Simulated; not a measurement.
# YAl2 with a Y vacancy: spectral function in the small cell's zone, part 3 of 3

How much of the parent's band structure survives the defect in YAl2 with a Y vacancy?

DFT, PBEsol, plane-wave PAW, default files, scalar-relativistic.

So far. Step 2 (The host crystal): The run ends at a pressure of -1.27 GPa.

### 4. Effective bands (continued)

The intensity has structure finer than the step of the table below, so its rows give means over 2 eV, whole bins alone (the curve runs from -24.3 to 1.43 eV). Peaks (eV: height): Y L-beta2 -0.9: 99.9; Al K-beta -6.5: 36.8, -3.9: 57.9, -1.6: 100.0; Al L2,3 -7.7: 94.1, -7.1: 41.6, -6.5: 69.0, -3.7: 96.1, -2.5: 30.0, -0.7: 27.4.

Shapes are the site's partial DOS without matrix elements, which overweights lines from ligand s bands. Table of intensity by emission energy less the core level's binding energy, zero at the Fermi level; means over each step; values in % of the unpolarised maximum:

```
emission energy less the core level's binding energy (eV)  Y L-beta2  Al K-beta  Al L2,3
                                                      -22       1.33       3.75    0.869
                                                      -20      0.552      0.240  0.00121
                                                      -18      0.527      0.177  0.00139
                                                      -16      0.662      0.215  0.00198
                                                      -14      0.918      0.307  0.00322
                                                      -12       1.42      0.519  0.00659
                                                      -10       2.81       1.49    0.798
                                                       -8       9.29       17.3     46.8
                                                       -6       17.6       26.0     25.6
                                                       -4       38.1       49.3     53.2
                                                       -2       75.8       83.5     17.6
                                                        0       66.4       36.1     9.99
```

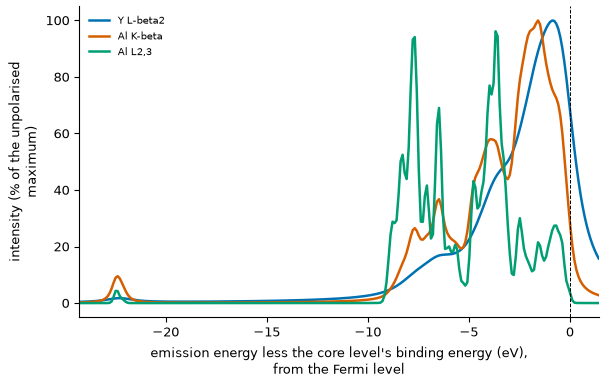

Intensity, plotted against emission energy less the core level's binding energy.

Window up to 2.7 eV. Shell moments, by row:

```
element  shell  occupied states an atom  centre of occupied part (eV)  rms width of occupied part (eV)  centre up to the window's top (eV)  rms width up to the window's top (eV)
     Al     3s                   0.8581                         -5.21                            2.733                              -3.757                                  3.745
     Al     3p                    2.244                        -3.482                            3.426                              -2.475                                  3.667
      Y     5s                   0.4077                        -4.915                            3.603                              -2.121                                  4.284
      Y     4p                    5.864                         -22.3                           0.1662                               -22.3                                 0.1662
      Y    5p*                   0.2039                        -2.933                            2.387                              0.3121                                  2.644
      Y     4d                     2.29                        -2.196                            2.551                             -0.0983                                  2.574
```

Shapes are the site's partial DOS without matrix elements, which overweights lines from ligand s bands. Emission peaks, by row:

```
     line  energy (eV)  height (%)
Y L-beta2        -0.85         100
Al K-beta        -22.4       9.566
Al K-beta         -7.7       26.55
Al K-beta         -6.5       36.95
Al K-beta         -3.9       57.99
Al K-beta        -1.55         100
  Al L2,3         -8.3       53.45
  Al L2,3         -7.7       96.49
  Al L2,3         -7.1        42.4
  Al L2,3         -6.5       70.36
  Al L2,3        -4.75       44.43
  Al L2,3        -3.95       77.44
  Al L2,3        -3.65         100
  Al L2,3         -2.5       30.37
```

The spectra weight each projected shell by its atomic cross section (Dirac–Hartree–Slater) and angular factor, for unpolarised light with the analyser at 45° from the beam. Broadening, on top of any smearing of the DOS itself: a Gaussian of 0.15 eV and a Lorentzian of 0.2 eV plus 0 times the binding energy (full widths), Fermi edge at 300 K. Curves are cut 10 eV under the photon energy, above any shell that the free atom's threshold puts out of reach, or at the lower edge of the window: 11.2 eV at 21.2 eV, 24.3 eV at 150 eV, 24.3 eV at 400 eV, 24.3 eV at 1486.7 eV and 24.3 eV at 5414.7 eV. A star in tables and legends marks shells that hold the states left over by the projection (0.6 % of the filled ones), a stand-in for orbitals that the files don't project on. Dipole terms alone, which is rough above 3 keV; no background, satellites or final-state effects.

How the area divides among the shells (%):

```
shell  21.2 eV  150 eV  400 eV  1486.7 eV  5414.7 eV
Al 3s      2.4     8.6     6.0        4.6        4.1
Al 3p      3.8    15.7     6.1        1.6        0.5
 Y 4p      0.0    57.4    70.3       86.1       92.3
 Y 4d     93.5    17.7    17.0        7.0        2.1
```

Cross sections used, in Mb an electron:

```
shell  21.2 eV  150 eV  400 eV  1486.7 eV  5414.7 eV
Al 3s     0.15   0.028  0.0054     3.5e-4     1.3e-5
Al 3p    0.070   0.018  0.0019     4.0e-5     4.4e-7
 Y 4p        -   0.051   0.020     0.0021     8.9e-5
 Y 4d      4.2   0.040   0.012     4.0e-4     4.7e-6
```

States with weight above 0.08 nearest the zero at Γ of the zone, within the window kept, -9.0 to 3.0 eV (levels that the program groups as degenerate share a row):

```
E (eV)  weight, total
 -3.24           0.32
 -2.52           2.64
 -2.19           2.74
 -1.75           1.86
  0.67           0.34
  0.74           0.61
  0.85           0.11
  1.23           0.27
  1.66           0.24
  1.93           0.83
```

States with weight above 0.08 nearest the zero at X of the zone, within the window kept, -9.0 to 3.0 eV (levels that the program groups as degenerate share a row):

```
E (eV)  weight, total
 -0.12           0.33
  0.10           0.99
  0.53           0.66
  0.67           0.22
  0.74           0.13
  0.77           0.99
  0.85           0.96
  1.00           0.99
  1.23           0.91
  1.66           0.59
```

The largest force component on a free atom is 0.028 eV/Å, so the atoms are at rest for these settings too. At the Fermi level the DOS is 10.45 states/eV a cell, and on the broadened curves Y 4d holds 56 % of the total there.

### 5. What came out

- least gap of the main run, on its meshes and path: under 0.05 eV or none
- weight of the stored levels near the edges (6 eV each way at most) held by levels of under half a state: 43 %, in 23.4 levels a point
- strongest listed peak within 13 eV of the zero, at 1486.7 eV: 0.5 eV binding, mostly Y 4d
- strongest listed peak within 13 eV of the zero, at 21.2 eV: 0.5 eV binding, mostly Y 4d
- Y 4d centre of the filled part: -2.20 eV (2.3 states an atom)

**Reading.** In YAl2 with a Y vacancy, 36 % of the unfolded weight of the stored levels near the edges (6 eV each way at most) lies in levels of weight 0.8 or more, which follow one band of the small cell, and 43 % in levels under 0.5 (counting the strongest levels, 40 or so a point); close or degenerate levels can share a band's weight without a visible splitting, and the cell has no clear gap on its mesh. At 21.2 eV the valence spectrum has its highest listed peaks within 10.8 eV at 0.5 eV (Y 4d), 1.6 eV (Y 4d) and 3.6 eV (Y 4d). At 1486.7 eV the valence spectrum has its highest listed peaks within 13 eV at 0.5 eV (Y 4d), 1.6 eV (Y 4d), 2.5 eV (Y 4d), 3.6 eV (mixed, Al 3s leading) and 7.7 eV (Al 3s), and the deeper Y 4p line at 22.4 eV is higher still (without the spin–orbit splitting that a measurement shows). The shell named is the one with most of the intensity, cross sections included, not always the one with most states there. The structure comes from a computed Materials Project entry, not from a measurement. Point labels of the unfolded spectra are those of the small cell's ideal zone; band tables of other cells use their own zones, and a strained cell shifts the points a little. One cell of 23 atoms and one direction of each star were sampled; over many such cells the split levels would merge into broadened bands.

Measured cost of the runs behind these results (PBEsol, cutoff 420 eV), all on 4 threads of Intel Xeon at 2.60GHz (Ice Lake), shared host:

| run | formula | atoms | k-mesh | wall time |
| --- | --- | --- | --- | --- |
| SCF | YAl2 | 6 | 6×6×6 | 0.76 s |
| relaxation of atoms | Y7Al16 | 23 | 4×4×4 | 14 s |
| SCF, states at listed k-points and DOS | Y7Al16 | 23 | 4×4×4 | 40 s |

[Logs are printed without paths, hosts, clocks, repeated set-up lines and the standing remarks that a program may print on its own settings, such as how far it seeks lower states.]

[Hosts, paths, dates, database ids (printed as entryN), source tags and the programs' standing remarks are cut or masked in the printed files.]

[Maps of the electrostatic potential energy from the program leave out the sawtooth potential of an applied field or a dipole correction, so their vacuum need not be flat; work functions include it.]
